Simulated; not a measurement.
## V_Ga in GaN (P6_3mc), charge +1

One charge state (+1) of a vacancy in GaN (P6_3mc), run in a cell of 72 host atoms with 1 Ga taken out.

Calculated with an electronic-structure code; plane-wave PAW DFT, r2SCAN and HSE06; relaxation and single points of a defect supercell at fixed charge in a uniform background.

## (1) The structure

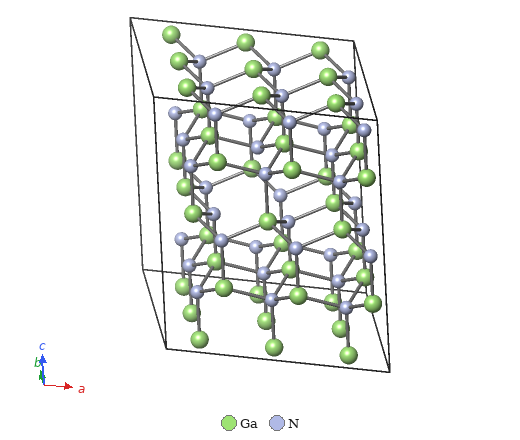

The starting structure, seen slightly off an axis (gallium green, nitrogen light blue). Some periodic images of atoms are drawn too.

The cell holds 71 atoms: 35 Ga and 36 N. Cell: a = 9.550 Å, b = 9.550 Å, c = 10.368 Å, α = 90.0°, β = 90.0°, γ = 120.0°. It derives from GaN (space group P6_3mc). Nearest the centre at fractional (0.444, 0.556, 0.500): N11 at 1.95 Å, N42 at 1.95 Å, N34 at 1.95 Å, N39 at 1.95 Å, Ga13 at 3.18 Å, Ga44 at 3.18 Å, Ga36 at 3.18 Å, Ga9 at 3.18 Å. The cell carries charge +1.

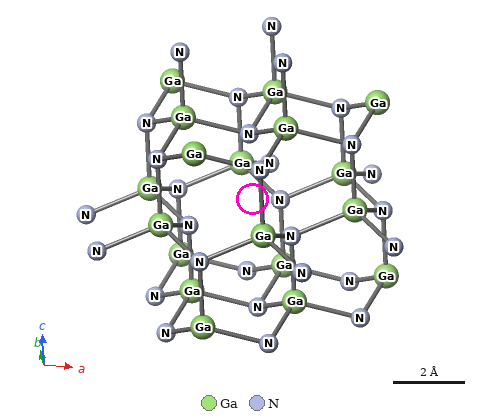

The atoms within 5 Å of the centre. A ring marks the centre wherever it is empty.

As a file:

```xyz
71
Lattice="9.5498 0.0000 0.0000 -4.7749 8.2704 0.0000 0.0000 0.0000 10.3677" Properties=species:S:1:pos:R:3 pbc="T T T"
Ga    1.5916    0.9189    2.5873
Ga    0.0000    1.8378    5.1792
N     1.5916    0.9189    4.5405
N     0.0000    1.8378    1.9486
Ga    1.5916    0.9189    7.7711
Ga    0.0000    1.8378   10.3630
N     1.5916    0.9189    9.7243
N     0.0000    1.8378    7.1324
Ga    0.0000    3.6757    2.5873
Ga   -1.5917    4.5947    5.1792
N     0.0000    3.6757    4.5405
N    -1.5917    4.5947    1.9486
Ga    0.0000    3.6757    7.7711
Ga   -1.5917    4.5947   10.3630
N     0.0000    3.6757    9.7243
N    -1.5917    4.5947    7.1324
Ga   -1.5917    6.4325    2.5873
Ga   -3.1833    7.3515    5.1792
N    -1.5917    6.4325    4.5405
N    -3.1833    7.3515    1.9486
Ga   -1.5917    6.4325    7.7711
Ga   -3.1833    7.3515   10.3630
N    -1.5917    6.4325    9.7243
N    -3.1833    7.3515    7.1324
Ga    4.7750    0.9189    2.5873
Ga    3.1832    1.8378    5.1792
N     4.7750    0.9189    4.5405
N     3.1832    1.8378    1.9486
Ga    4.7750    0.9189    7.7711
Ga    3.1832    1.8378   10.3630
N     4.7750    0.9189    9.7243
N     3.1832    1.8378    7.1324
Ga    3.1833    3.6757    2.5873
N     3.1833    3.6757    4.5405
N     1.5916    4.5947    1.9486
Ga    3.1833    3.6757    7.7711
Ga    1.5916    4.5947   10.3630
N     3.1833    3.6757    9.7243
N     1.5916    4.5947    7.1324
Ga    1.5917    6.4325    2.5873
Ga    0.0000    7.3515    5.1792
N     1.5917    6.4325    4.5405
N     0.0000    7.3515    1.9486
Ga    1.5917    6.4325    7.7711
Ga    0.0000    7.3515   10.3630
N     1.5917    6.4325    9.7243
N     0.0000    7.3515    7.1324
Ga    7.9582    0.9189    2.5873
Ga    6.3666    1.8378    5.1792
N     7.9582    0.9189    4.5405
N     6.3666    1.8378    1.9486
Ga    7.9582    0.9189    7.7711
Ga    6.3666    1.8378   10.3630
N     7.9582    0.9189    9.7243
N     6.3666    1.8378    7.1324
Ga    6.3666    3.6757    2.5873
Ga    4.7749    4.5947    5.1792
N     6.3666    3.6757    4.5405
N     4.7749    4.5947    1.9486
Ga    6.3666    3.6757    7.7711
Ga    4.7749    4.5947   10.3630
N     6.3666    3.6757    9.7243
N     4.7749    4.5947    7.1324
Ga    4.7749    6.4325    2.5873
Ga    3.1833    7.3515    5.1792
N     4.7749    6.4325    4.5405
N     3.1833    7.3515    1.9486
Ga    4.7749    6.4325    7.7711
Ga    3.1833    7.3515   10.3630
N     4.7749    6.4325    9.7243
N     3.1833    7.3515    7.1324
```

Known beforehand: the electronic dielectric constant, (5.83, 5.83, 6.02), and the static one, (10.10, 10.10, 11.19), computed on the host (DFPT, PBEsol).

The cell's shortest repeat is 9.5 Å.

The run is spin-polarised, with the moment locked to 2 μB.

## (2) Relaxing the atoms, r2SCAN

Random displacements of about 0.05 Å break the site symmetry at the start, so that the relaxation can reach a distorted minimum if there is one. Forces are taken at one point at (¼, ¼, ¼). The cell holds 1 electron fewer than the neutral one, with a uniform background that keeps it neutral on the whole. The moment is locked at 2 μB to get this spin state; other moments, where tried, are runs of their own.

The input, qp1_M2.relax/input.yaml:

```yaml
crystal:
  lattice:
    - [3.18327261, 0.0, 0.0]
    - [-1.5916363, 2.75679494, 0.0]
    - [0.0, 0.0, 5.18383173]
  atoms:
    - { symbol: Ga, position: [0.666667, 0.333333, 0.499106] }
    - { symbol: Ga, position: [0.333333, 0.666667, 0.999106] }
    - { symbol: "N", position: [0.666667, 0.333333, 0.875894] }
    - { symbol: "N", position: [0.333333, 0.666667, 0.375894] }
  supercell: [3, 3, 2]
  defects: [{ vacancy: 33 }]
total_charge: 1
basis:
  ecutwfc: 500
  xc_grid: 2
hamiltonian:
  xc: r2scan
  pseudopotentials: { kind: paw, paw: { folder: soft_1 } }
kpoints:
  mp_grid: { grid: [1, 1, 1], shift: [0.25, 0.25, 0.25] }
magnetization:
  spin_polarized: true
  initial_magnetization: 2
  spin_locking: { lock_magnetization: hard }
scf:
  occupations: { method: fixed }
  max_iter: 80
output:
  forces: true
  charged_corrections:
    epsilon: [5.83, 5.83, 6.02]
    static_epsilon: [10.1, 10.1, 11.19]
    defect_position: [0.444444, 0.555556, 0.499553]
relax:
  f_tol: 0.02
  max_steps: 60
  random_displacement: { amplitude: 0.05, seed: 3557 }
checkpoint:
  write: "../qp1_M2.relax.run"
  compress: false
  write_wavefunctions: true
  write_every: 100000
```

Launch:

```sh
$ dft run input.yaml --threads 32 --pin off --max-ram 84787MiB --backend cuda --events-out ev --progress --plain --runs-dir out --max-vram 78GiB
```

Numbers of over 12 decimals in the logs are rounded to 6 here.

The program printed:

```text
[... repeated set-up lines and file paths are left out, and long positions are rounded to six places ...]
Warning: This run holds its total moment fixed (magnetization.spin_locking.lock_magnetization: hard) and mixes its density by anderson or broyden (scf.mixing.algorithm, typed or taken by auto). [...]
Engine: dft, aarch64-unknown-linux-gnu
Pseudopotentials: kind: paw
Pseudopotential: Ga, paw, valence charge 13, recommended cutoff 500 eV (meta_gga), soft_1/Ga.paw
Pseudopotential: N, paw, valence charge 5, recommended cutoff 500 eV (meta_gga), soft_1/N.paw
Functional definition: r2SCAN
  parameter k0 = 0.174
  parameter k1 = 0.065
  parameter a1 = 4.9479
  exchange = r2scan_x(k0 = k0, k1 = k1, a1 = a1)
  correlation = r2scan_c
[...]
Crystal: 71 atoms, lattice volume = 818.845 Å³
Basis set: ecut = 500 eV, 20899 PW (Γ), exchange–correlation on 144×144×160 points (8 copies of the dense FFT grid, shifted against one another)
Bands: 389, of which v1, the nominal top of the filled ones, is band 317 counted from 1 (316 counted from 0)
Symmetry: 1 space group operations
k-points: 1
Non-local potential: Ga, projectors of the file, l = 0: 2, l = 1: 2, l = 2: 3, l = 3: 1
Non-local potential: N, projectors of the file, l = 0: 2, l = 1: 2, l = 2: 1
PAW form: soft (Blöchl's): semilocal exchange-correlation on the pseudo side does not see the compensation charge
PAW frozen core: Ga, regenerated for the run's functional (the file was generated under x = pbe(κ = 0.804, μ = 0.219515), c = pbe(β = 0.066725))
PAW frozen core: N, regenerated for the run's functional (the file was generated under x = pbe(κ = 0.804, μ = 0.219515), c = pbe(β = 0.066725))
PAW one-centre angular grid: Ga, 590 points (default); XC on 160 Gauss nodes
PAW one-centre angular grid: N, 302 points (default); XC on 160 Gauss nodes
Initial density: superposition of atomic densities (chi_scale 0.1, normalization cell, long waves kept (reshape's long-wave potential 0.25 eV rms))
Starting moments: Σ|m| = 2 μB on 71 of 71 sites
Initial wavefunctions: pseudopotential atomic-orbital guess
[...]
Functional: x = r2scan, c = r2scan; τ floored in thin density (d = 2e-4 eV/Å³)
SCF iter   1: F=—  HF=-146579.009836 eV  |Δ(HF+E_count)|=         —  Δρ=6.36e-2 (↑5.84e-2 ↓6.36e-2)  dr2=9.60e1  dr2_τ=2.45e0  dr2_m=7.25e-1  M=2.000 μB ∫|m|=2.129 μB  Hψ=2051
preconditioner: auto → Resta (q_TF=auto, 2.614 Å⁻¹)  ε∞=4.3  [insulator: Δε(μ)=0.199 eV  Ē_g=17.941 eV  n_scr=236 (ndim 8)  ℏωp=32.7 eV  f_vac=0.001  ε∞_Penn≈4.3]
spin=Collinear: Resta preconditioning applied to the charge; magnetization (m = ρ↑ − ρ↓) channel mixes plain (no charge-response kernel on spin).
SCF iter   2: F=—  HF=-146563.867748 eV  |Δ(HF+E_count)|=    1.51e1  Δρ=3.87e-2 (↑3.87e-2 ↓3.87e-2)  dr2=3.57e1  dr2_τ=2.28e-1  dr2_m=7.30e-2  M=2.000 μB ∫|m|=2.573 μB  Hψ=1488  κ⁻¹=1.0e0(r=1)
[...]
SCF iter  15: F=-146560.948952 eV  HF=-146560.948951 eV  |Δ(HF+E_count)|=   7.02e-6  Δρ=1.56e-5 (↑1.48e-5 ↓1.56e-5)  dr2=5.83e-6  dr2_τ=3.60e-8  dr2_m=7.17e-8  M=2.000 μB ∫|m|=4.194 μB  Hψ=2054
SCF 1 converged in 15 iterations: F = -146560.948952 eV  dr2 = 5.83e-6
  greatest PAW one-centre occupation: 0.994 electrons in one spin orbital (limit 2), on the Ga atom at site 56 (counted from 0), in its partial waves of l = 2
relax step   1: F+E_penalty+E_count = -146560.94895213 eV  Δ(F+E_penalty+E_count) = +0.000e0 eV  max|allowed force component| = 1.611e0 eV/Å  Δτ_max = 0.0000 Å  (15 SCF iters, dr2 threshold 1.00e-5 eV, accepted)
[... the SCF cycles and remarks between the steps are left out from here to the last step ...]
relax step   2: F+E_penalty+E_count = -146562.65072973 eV  Δ(F+E_penalty+E_count) = -1.702e0 eV  max|allowed force component| = 8.997e-1 eV/Å  Δτ_max = 0.1953 Å  (8 SCF iters, dr2 threshold 1.00e-4 eV, accepted)
relax step   3: F+E_penalty+E_count = -146563.09487864 eV  Δ(F+E_penalty+E_count) = -4.441e-1 eV  max|allowed force component| = 1.051e-1 eV/Å  Δτ_max = 0.0901 Å  (8 SCF iters, dr2 threshold 5.06e-5 eV, accepted)
relax step   4: F+E_penalty+E_count = -146563.09777828 eV  Δ(F+E_penalty+E_count) = -2.900e-3 eV  max|allowed force component| = 6.039e-2 eV/Å  Δτ_max = 0.0105 Å  (8 SCF iters, dr2 threshold 6.91e-7 eV, accepted)
[...]
SCF 5 converged in 8 iterations: F = -146563.098645 eV  dr2 = 5.11e-8
relax step   5: F+E_penalty+E_count = -146563.09864538 eV  Δ(F+E_penalty+E_count) = -8.671e-4 eV  max|allowed force component| = 3.590e-3 eV/Å  Δτ_max = 0.0039 Å  (8 SCF iters, accepted)
[...]
iter 1 solved again at ethr=8.21e-12 eV; its pass at ethr=3.10e-3 eV (dr2=5.20e-8 eV) is discarded
SCF iter   1: F=—  HF=-146563.098645 eV  |Δ(HF+E_count)|=         —  Δρ=1.39e-6 (↑1.38e-6 ↓1.39e-6)  dr2=5.11e-8  dr2_τ=4.05e-10  dr2_m=4.01e-10  M=2.000 μB ∫|m|=4.286 μB  Hψ=2798
[...]
SCF iter   2: F=-146563.098645 eV  HF=-146563.098645 eV  |Δ(HF+E_count)|=   5.82e-8  Δρ=1.08e-6 (↑1.06e-6 ↓1.08e-6)  dr2=3.00e-8  dr2_τ=1.70e-10  dr2_m=3.61e-11  M=2.000 μB ∫|m|=4.286 μB  Hψ=1420
SCF 6 converged in 2 iterations: F = -146563.098645 eV  dr2 = 3.00e-8
[...]
NSCF: frozen V_eff on 1 k-points
the band table was solved once a step of the walk had ended and its energy, with any forces and stress, was formed, with the checks that follow a solve (2886 applications of the Hamiltonian). They found nothing against the state; [...]
SCF converged after 2 iterations
Stability not checked: this state was not tested for a lower state beside it, because the mixer in use, unlike msr1, does not test its closes by its own steps (another_mixer; see scf.mixing.algorithm and scf.lower_state_search)
Magnetization: 2.0000 μB (318.0000 up, 316.0000 down)
Absolute magnetization: 4.2953 μB (∫|ρ↑−ρ↓|, with the PAW one-centre terms)
Spin contamination: 0.9760 ħ² per cell (⟨S²⟩ above its minimum at these occupations)
Per-site moments (μB) at R_I (Å): [(0.000114037, 0.800650), (-0.000599957, 0.793940), (0.00195441, 0.794828), [... 6 left out ...]
Free energy (F): -146563.098645 eV
Harris-Foulkes:  -146563.098645 eV  (|F-HF|=5.73e-8)
Internal energy: -146563.098645 eV  (E = F + TS)
E sigma→0 (E₀):  -146563.098645 eV
Fermi energy:    8.801383 (↑ 8.794636, ↓ 8.801383) eV
--- Per-component energies (eV) ---
  E_band       = -721.307486
  E_kinetic    = 8524.716554
  E_local      = -52036.554735  (includes V_loc(G=0)·N_el)
  E_nonlocal   = -1817.542500
  E_hartree    = 32573.801679
  E_xc         = -4101.408394
  E_vxc        = -4965.650686  (∫ρ·V_xc dr)
  E_paw        = -75078.633342  (= ΣΔE_a)
  E_vpaw       = -15844.864606  (= ΣTr[D̂ρ^β])
  E_aug_tail   = 0.000807  (compensation charges beyond the density's cutoff)
  E_vtau       = 270.985609  (kinetic-family band-sum trace: ∫τ·v_τ [+ j·A + Jᵃ·Aᵃ] dr)
  E_ewald      = -54603.557094
  E_core_change = -23.921620  (= ΣΔE_core)
  E_smearing   = -0.000000  (= −TS)
  E_closure    = 0.000000  (closes the sum)
  E_deformation_potential = 17.724639  (in the stress; not in F)
  Σ components = -146563.098645   (vs F -146563.098645, Δ=0.00e0)
--- Forces (eV/Å), atoms counted from 1 ---
  atom   1  Ga    -0.00106740     0.00105922     0.00027833
  atom   2  Ga     0.00149462     0.00236085     0.00235585
  [... 4 atoms left out ...]
  [... 65 more lines of this table ...]
  max |Σ_I F_I| component: 1.08e-2 eV/Å
--- Charged-cell corrections in eV (Makov–Payne, q = +1.000 e, ε = [10.100, 10.100, 11.190]) ---
  F (periodic)     = -146563.098645  (uncorrected; the corrections below are reported, never added to it)
  E_corr1          = +0.209877  (monopole, q²α_M/2ε̄L, of the cell on which ε is isotropic)
  F Makov-Payne    = -146562.888768  (F + E_corr1; no measured alignment; for a localised charge, not one spread in a band: unchecked)
  no potential alignment in this run, which stands beside a crystal: run the host's input off dft write-host-input, and read the two finished runs by dft place-levels (neither reads a slab, a wire or a sheet, whose cell leaves a vacuum)
--- Band table (eV) ---
  k-point 0 ↑: bands = ["-7.5121", "-7.3250", "-7.2984", "-7.2157", "-7.1007", "-7.0394", "-6.9653", "-6.9077", "-6.8787", "-6.8091", [... rest cut ...]
  k-point 0 ↓: bands = ["-7.4522", "-7.2708", "-7.2233", "-7.1209", "-7.0227", "-6.9801", "-6.8992", "-6.8279", "-6.8212", "-6.7572", [... rest cut ...]
--- Relaxed structure (5 steps of the walk, 5 accepted, 0 SCFs on fresh bases) ---
  F+E_penalty+E_count = -146563.09864538 eV   max|allowed force component| = 3.590e-3 eV/Å
  atoms:
    - { symbol: Ga, position: [0.223718, 0.111298, 0.248762] }
    - { symbol: Ga, position: [0.110931, 0.217745, 0.501710] }
    [... 4 atoms left out ...]
  [... 65 more lines of this table ...]
```

Run time: 7.1 s. Hardware: 1 × NVIDIA GB200 with 32 threads of Arm Neoverse V2, shared host; peak memory 2.2 GiB.

The steps of the relaxation:

```csv
step,energy less that of the first step (eV),largest force component (eV/Å)
1,0.0000,1.6111
2,-1.7018,0.8997
3,-2.1459,0.1051
4,-2.1488,0.0604
5,-2.1497,0.0036
```

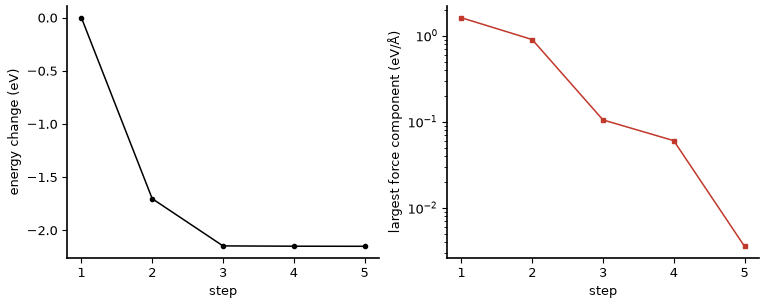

Energy and largest force along the relaxation.

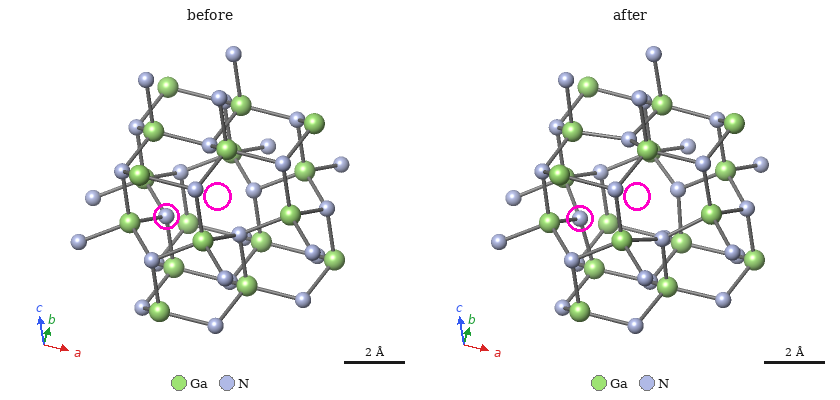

Before and after: the atoms that start within 5 Å of the centre. N11, which moves most, is ringed if it is among them. A ring with no atom in it marks the empty centre.

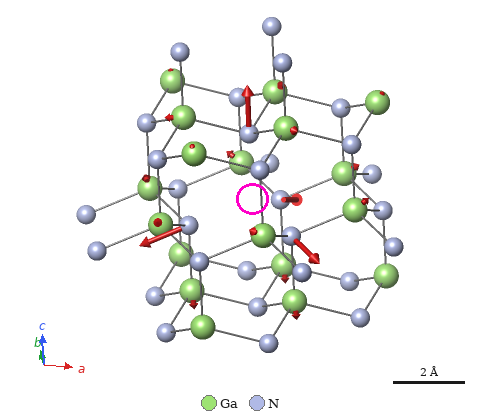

Displacements in the relaxation from the typed sites near the centre, exaggerated, the mean shift taken out; the longest in the cell stands for 0.25 Å. A ring marks the centre wherever it is empty.

The atoms that moved most (Å, from the sites as typed, ahead of the random displacement, the mean shift of all atoms taken out):

```csv
atom,dx,dy,dz,length
N11,-0.203,-0.117,-0.082,0.248
N39,0.002,0.002,0.238,0.238
N42,-0.003,0.224,-0.076,0.236
N34,0.189,-0.111,-0.078,0.233
Ga41,-0.044,0.004,0.026,0.051
Ga9,0.004,-0.001,-0.050,0.050
Ga10,-0.028,0.034,0.024,0.050
Ga36,0.043,-0.024,0.003,0.049
```

The largest force component ends at 0.0036 eV/Å, within the tolerance of 0.02 eV/Å. The energy fell by 2.15 eV, counted from the randomly displaced start.

Neighbours of the ideal centre at the end:

```csv
atom,distance (Å)
N11,2.183
N34,2.185
N42,2.186
N39,2.191
Ga13,3.200
Ga10,3.201
Ga26,3.205
Ga2,3.206
Ga41,3.208
Ga9,3.211
Ga36,3.212
Ga44,3.214
Ga40,3.217
Ga57,3.218
Ga65,3.220
Ga33,3.224
```

(Continued in part 2 of 2.)

[Logs are printed without paths, hosts, clocks, repeated set-up lines and the standing remarks that a program may print on its own settings, such as how far it seeks lower states.]

[Hosts, paths, dates, database ids (printed as entryN), source tags and the programs' standing remarks are cut or masked in the printed files.]

[A defect's name tells the site on which it was built; relaxed atoms can leave that site.]

[For some hosts the program warned that the k-mesh of the response run may be too coarse for force constants and the static dielectric constant; such warnings are not shown here.]
